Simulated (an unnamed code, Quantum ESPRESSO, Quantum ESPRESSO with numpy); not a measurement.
## SrO: Seebeck coefficient, 300 K against p-type doping, fitted and tested on a withheld row

System: SrO, 2 Sr and 2 O in the cell, space group P6_3/mmc. Cell as run: a = 4.187, b = 4.187, c = 5.046 Å, angles 90.0, 90.0, 120.0°, 4 atoms.

Method: DFT LDA, scalar-relativistic, plane waves, PseudoDojo norm-conserving pseudopotentials (Quantum ESPRESSO 7.5 and the unnamed code). Semilocal functionals usually give gaps that are too small, and light masses that are too light along with them. Spin–orbit coupling is left out, which can shift and split bands of the heavier elements.

Boltzmann transport in rigid bands with a constant relaxation time, without phonon drag. Mean of the diagonal.

Results; the value marked ? is withheld:

| p-type doping (cm⁻³) | Seebeck coefficient, 300 K (μV/K) |
| --- | --- |
| 1.000e17 | 850.6 |
| 1.000e18 | ? |
| 3.000e18 | 557.9 |
| 1.000e19 | 455.0 |
| 3.000e19 | 362.6 |
| 1.000e20 | 265.5 |
| 3.000e20 | 184.2 |
| 1.000e21 | 110.5 |

Choose a law, fit it, and give the withheld Seebeck coefficient, 300 K (p-type doping = 1.000e18 cm⁻³).

**Law.** For a non-degenerate semiconductor the Seebeck coefficient moves by (k/e) ln 10 = 198 μV/K for each decade of carriers, a straight line in log10 n. Only rows with |S| over 200 μV/K (a picked bound, near the onset of degeneracy) and past any maximum of |S| are used. In symbols, S = c0 + c1 log10 n, with Seebeck coefficient, 300 K in μV/K.

**Fit.** Least squares on 5 rows: the means are 18.7908 for log10 n and 498.32 for the value; the sums about the means are Sxx = 5.28223 and Sxy = -1033.28. So c1 = Sxy/Sxx = -195.614 and c0 = 498.32 − c1 × 18.7908 = 4174.06.

| p-type doping (cm⁻³) | log10 n | computed | fit | computed − fit |
| --- | --- | --- | --- | --- |
| 1.000e17 | 17 | 850.6 | 848.62 | 1.98 |
| 3.000e18 | 18.477 | 557.9 | 559.70 | -1.80 |
| 1.000e19 | 19 | 455.0 | 457.39 | -2.39 |
| 3.000e19 | 19.477 | 362.6 | 364.09 | -1.49 |
| 1.000e20 | 20 | 265.5 | 261.78 | 3.72 |

The slope is -196 μV/K a decade, 99 % of the non-degenerate 198.

**Prediction.** At p-type doping = 1.000e18 cm⁻³, log10 n = 18, so the law predicts 653.01 μV/K. The computed value is 652.3 μV/K, 0.71 below the prediction (0.1 % of it). The row lies between fitted rows, so this is an interpolation. The miss is smaller than the rms residual of the fit, 2.41.

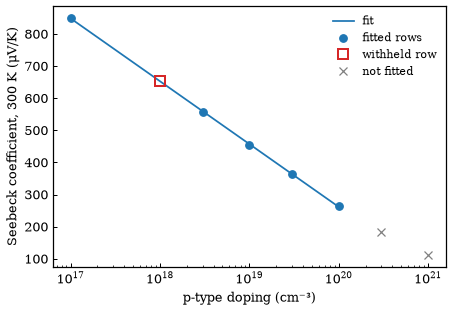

The rows, the fitted law and the withheld row.

Measured cost of this study's runs, whether or not they are used above (Quantum ESPRESSO's pw.x, LDA, SrO, 4 atoms, cutoff 84 Ry), all on 4 MPI ranks of Arm Neoverse V2, shared host:

| run | k-mesh | dense mesh | runs | wall time |
| --- | --- | --- | --- | --- |
| SCF | 6×6×4 | – | 1 | 13 s |
| cell relaxation | 6×6×6 | – | 1 | 2.4 min |
| SCF | 6×6×6 | – | 1 | 20 s |
| states at fixed density | 18×18×12 | 18×18×12 | 1 | 1.9 min |
| bands at fixed density | – | – | 2 | 32 to 88 s each |

Each time is that of one step. Some steps read the files of earlier runs, which need not all be listed here.

[Hosts, paths, dates, database ids (printed as entryN), source tags and the programs' standing remarks are cut or masked in the printed files.]
